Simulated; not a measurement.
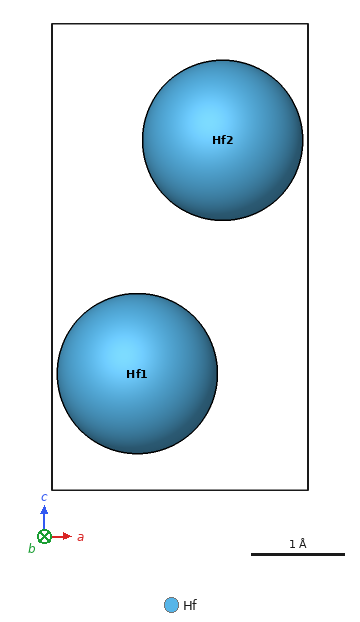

Figure 1. The structure (spheres-only view of the cell of the calculation, along the b axis; atoms are numbered from 1 in the order of the input).

## Single-point calculation of Hf

Hf (2 atoms in the cell), computed with DFT, r2SCAN, plane waves, PAW, no spin polarisation.

The structure derives from an entry of the Crystallography Open Database. Some settings of this run were made unusual or wrong on purpose. Figures and captions count atoms from 1; the log counts them from 0 in places.

**Input**
```yaml
crystal:
  lattice:
    - [3.1983654345, 0.0, 0.0]
    - [-1.5991827172, 2.7698657169, 0.0]
    - [0.0, 0.0, 5.0499409082]
  atoms:
    - { symbol: Hf, position: [0.3333333333, 0.6666666667, 0.25] }
    - { symbol: Hf, position: [0.6666666667, 0.3333333333, 0.75] }
basis:
  ecutwfc: 500
kpoints:
  mp_grid: { grid: [12, 12, 8] }
hamiltonian:
  xc: r2scan
scf:
  occupations: { method: fixed }
  max_iter: 50
output:
  forces: true
  eigenvalues: true
  stress: true
```

Command:
```bash
dft run input.yaml --threads 2 --pin off --max-ram 5120MiB --backend cpu --events-out ev --progress --plain --runs-dir out
```

**Output**
```
Engine: dft, aarch64-unknown-linux-gnu
Pseudopotentials: kind: paw
Pseudopotential: Hf, paw, valence charge 26, recommended cutoff 500 eV (meta_gga), Hf.paw
Functional definition: r2SCAN
  parameter k0 = 0.174
  parameter k1 = 0.065
  parameter a1 = 4.9479
  exchange = r2scan_x(k0 = k0, k1 = k1, a1 = a1)
  correlation = r2scan_c
Crystal: 2 atoms, lattice volume = 44.738 Å³
Basis set: ecut = 500 eV, 1117 PW (Γ), exchange–correlation on 96×96×160 points (64 copies of the dense FFT grid, shifted against one another)
Bands: 32, of which v1, the nominal top of the filled ones, is band 26 counted from 1 (25 counted from 0)
Symmetry: 24 space group operations
Space group: P63/mmc (ITA 194), of the structure as read, at distance tolerance 3.5e-5 Å
k-points: 95 of 1152
Non-local potential: Hf, projectors of the file, l = 0: 3, l = 1: 2, l = 2: 2, l = 3: 3
PAW form: soft (Blöchl's): semilocal exchange-correlation on the pseudo side does not see the compensation charge
PAW frozen core: Hf, regenerated for the run's functional (the file was generated under x = pbe(κ = 0.804, μ = 0.2195149727645171), c = pbe(β = 0.06672455060314922))
PAW one-centre angular grid: Hf, 974 points (default); XC on 160 Gauss nodes
Initial density: superposition of atomic densities (neutral atoms: chi_scale 0, normalization atom), corrected by the library's trained network
Initial wavefunctions: pseudopotential atomic-orbital guess
Functional: x = r2scan, c = r2scan; τ floored in thin density (d = 2e-4 eV/Å³)
SCF iter   1: F=—  HF=-31465.964514 eV  |F-HF|=—  |Δ(HF+E_count)|=         —  Δρ=8.66e-3  dr2=1.93e-2  dr2_τ=3.34e-2  ethr=1.77e-3  ⟨swp⟩=3.5  Hψ=8766  notcnv=0  defer=338
preconditioner: auto → Resta (q_TF=auto, 2.798 Å⁻¹)  ε∞=5.5  [insulator: Δε(μ)=0.000 eV  Ē_g=18.219 eV  n_scr=22 (ndim 8)  ℏωp=38.5 eV  f_vac=0.000  ε∞_Penn≈5.5]
SCF iter   2: F=—  HF=-31465.977858 eV  |F-HF|=—  |Δ(HF+E_count)|=   1.33e-2  Δρ=3.78e-3  dr2=3.36e-3  dr2_τ=1.72e-3  ethr=3.71e-5  ⟨swp⟩=3.4  Hψ=7497  notcnv=0  defer=376
SCF iter   3: F=—  HF=-31465.977713 eV  |F-HF|=—  |Δ(HF+E_count)|=   1.45e-4  Δρ=2.91e-3  dr2=2.02e-3  dr2_τ=2.11e-4  ethr=6.47e-6  ⟨swp⟩=2.0  Hψ=5208  notcnv=0  defer=378
SCF iter   4: F=—  HF=-31465.979128 eV  |F-HF|=—  |Δ(HF+E_count)|=   1.41e-3  Δρ=3.04e-4  dr2=3.35e-5  dr2_τ=4.67e-6  ethr=3.88e-6  ⟨swp⟩=2.0  Hψ=5356  notcnv=0  defer=378
SCF iter   5: F=—  HF=-31465.979118 eV  |F-HF|=—  |Δ(HF+E_count)|=   9.69e-6  Δρ=1.00e-4  dr2=3.54e-6  dr2_τ=4.76e-7  ethr=6.44e-8  ⟨swp⟩=2.0  Hψ=5328  notcnv=0  defer=170
SCF iter   6: F=—  HF=-31465.979121 eV  |F-HF|=—  |Δ(HF+E_count)|=   2.39e-6  Δρ=1.10e-5  dr2=2.33e-8  dr2_τ=7.79e-9  ethr=1.92e-10  ⟨swp⟩=8.0  Hψ=16219  notcnv=0
SCF iter   7: F=-31465.979121 eV  HF=-31465.979121 eV  |F-HF|=6.84e-10  |Δ(HF+E_count)|=   1.84e-8  Δρ=2.35e-6  dr2=2.19e-9  dr2_τ=2.11e-10  ethr=4.48e-11  ⟨swp⟩=4.4  Hψ=10784  notcnv=0
WARN: a fill by count may have filled part of one level: at k-index 1 the highest filled band, 21.072920 eV, and the lowest empty band, 21.072920 eV, stand 1.776e-14 eV apart, within the solve's uncertainty, 3.162e-4 eV. If they are one level, whatever splits it, however little, can move the result. A smearing (`scf.occupations.method` with a `width`) well over the split that the run's distortions make, where the deck can take one, can fill the level evenly. On an open shell (a free atom, a radical) an even fill, a smearing's or one that the run's symmetry operations hold, can lie tenths of an eV above a state that splits the level, and an energy difference taken against it is then off by as much. To look for that state on an open shell, re-run with `crystal.symmetry.detect: false`, without `crystal.symmetry.time_reversal: true` (on a non-collinear deck from a starting moment too), where the deck allows it, and compare the energies; that run can end on one of several states, or fail to converge. If the gap is true, a tighter SCF threshold (`scf.convergence.dr2_threshold`, or `saddle.dr2_threshold`, `phonons.dr2_threshold` by `fd` or `hamiltonian.hubbard.lr.dr2_threshold` where that key governs the SCF) lowers that uncertainty; where it stays it is the eigensolver's: a larger `scf.n_extra_bands` or, on support functions, `scf.eigensolver.kind: davidson` lowers it. See `scf.occupations.method`, Limitations, in the input reference
SCF 1 converged in 7 iterations: F = -31465.979121 eV  dr2 = 2.19e-9
  greatest PAW one-centre occupation: 0.998 electrons in one spin orbital (limit 2), on the Hf atom at site 1 (counted from 0), in its partial waves of l = 3
```

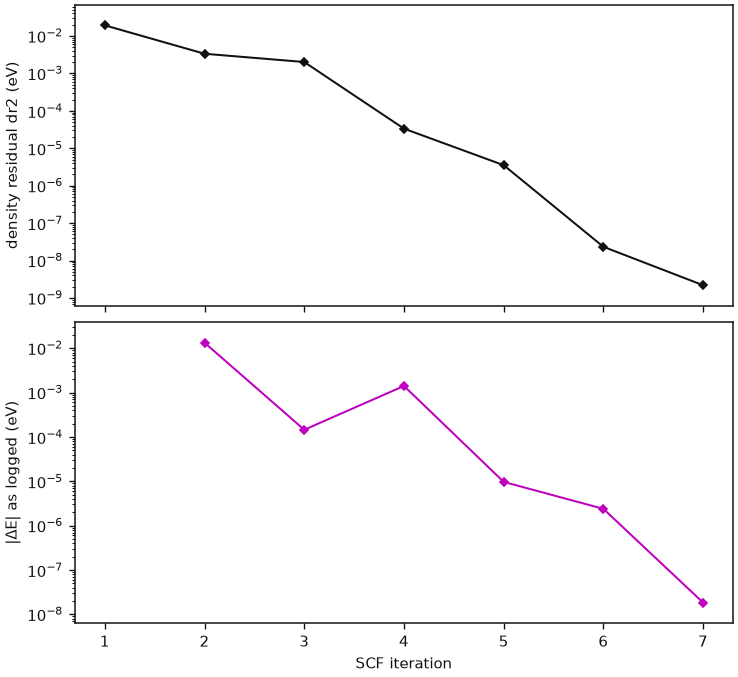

Figure 2. Convergence of the self-consistent field: density residual dr2 and size of the energy change against the SCF iteration. The residual falls at every step.

```
SCF converged after 7 iterations
Free energy (F): -31465.979121 eV
Harris-Foulkes:  -31465.979121 eV  (|F-HF|=6.84e-10)
Internal energy: -31465.979121 eV  (E = F + TS)
E sigma→0 (E₀):  -31465.979121 eV
Fermi energy:    21.154006 eV
--- Per-component energies (eV) ---
  E_band       = 41.903682
  E_kinetic    = 849.201989
  E_local      = -10148.589902  (includes V_loc(G=0)·N_el)
  E_nonlocal   = -2497.585049
  E_hartree    = 4777.580034
  E_xc         = -566.678312
  E_vxc        = -586.598391  (∫ρ·V_xc dr)
  E_paw        = -13904.311823  (= ΣΔE_a)
  E_vpaw       = 2841.328705  (= ΣTr[D̂ρ^β])
  E_aug_tail   = -0.000002  (compensation charges beyond the density's cutoff)
  E_vtau       = 28.987739  (kinetic-family band-sum trace: ∫τ·v_τ [+ j·A + Jᵃ·Aᵃ] dr)
  E_ewald      = -9976.239099
  E_core_change = 0.643044  (= ΣΔE_core)
  E_smearing   = -0.000000  (= −TS)
  E_closure    = -0.000000  (closes the sum)
  Σ components = -31465.979121   (vs F -31465.979121, Δ=0.00e0)
--- Forces (eV/Å), atoms counted from 1 ---
  atom   1  Hf    -0.00000000    -0.00000000     0.00000000
  atom   2  Hf     0.00000000     0.00000000     0.00000000
  max |Σ_I F_I| component: 5.55e-17 eV/Å
--- Stress (GPa, compression-positive) ---
       -0.767735       0.000000       0.000000
        0.000000      -0.767735       0.000000
        0.000000       0.000000      -0.566494
  P = ⅓ Tr σ = -0.7007 GPa (-7.007 kbar)
--- Band table (eV; the first three rows and the last of 95) ---
  k-point 0: bands = ["-43.8292", "-43.7514", "-12.3480", "-11.5629", "-11.5629", "-11.4397", "-11.4310", "-11.4310", "7.7338", "7.7738", "7.7740", "7.7740", "7.7753", "7.7753", "7.7812", "7.7877", "7.7877", "7.7929", "7.8141", "7.8141", "7.8610", "7.8647", "12.0915", "15.9811", "20.3028", "21.1540", "21.1540", "21.4675", "22.0346", "22.0346", "22.7548", "22.7548"]
  k-point 1: bands = ["-43.8262", "-43.7544", "-12.3156", "-11.5579", "-11.5579", "-11.4768", "-11.4361", "-11.4361", "7.7344", "7.7647", "7.7647", "7.7756", "7.7764", "7.7827", "7.7827", "7.7868", "7.7868", "7.7950", "7.8173", "7.8173", "7.8611", "7.8646", "12.2420", "15.8979", "20.1160", "21.0729", "21.0729", "21.3267", "21.9085", "21.9085", "22.9963", "22.9963"]
  k-point 2: bands = ["-43.8179", "-43.7628", "-12.2227", "-11.5812", "-11.5437", "-11.5437", "-11.4505", "-11.4505", "7.7365", "7.7581", "7.7581", "7.7670", "7.7730", "7.7730", "7.7803", "7.7966", "7.7994", "7.7994", "7.8217", "7.8217", "7.8615", "7.8641", "12.6775", "15.5862", "19.8006", "20.9485", "20.9551", "20.9551", "21.6137", "21.6137", "23.5750", "23.5750"]
  k-point 94: bands = ["-43.7466", "-43.7466", "-12.1319", "-12.1319", "-11.9018", "-11.9018", "-11.5761", "-11.5761", "7.7706", "7.7706", "7.7724", "7.7724", "7.7859", "7.7859", "7.7910", "7.7910", "7.7923", "7.7923", "7.7982", "7.7982", "7.8408", "7.8408", "18.0916", "18.0916", "18.2740", "18.2740", "19.5100", "19.5100", "22.6334", "22.6334", "25.1704", "25.1704"]
```

**What the run reported**

```tsv
quantity	value
outcome	converged
space group (tolerance 0.01 Å)	P6₃/mmc (194)
electrons treated	52
free energy	−31465.9791 eV
Fermi energy	21.154 eV
gap on the k-point mesh	none (metallic)
pressure	−0.70 GPa
largest force (length of the vector)	under 0.001 eV/Å
hardware	2 threads of Arm Neoverse V2, 24 GiB of memory available, shared host
wall time	8.2 s (CPU time 16 s)
peak memory	0.49 GiB
```

The input was spoiled on purpose: fixed occupations whatever the gap (`scf.occupations`). Fixed occupations are valid only where a gap stays open. The program still converged, but the numbers can't be taken as results for the intended system. Notes on the run: filled and empty bands overlap.
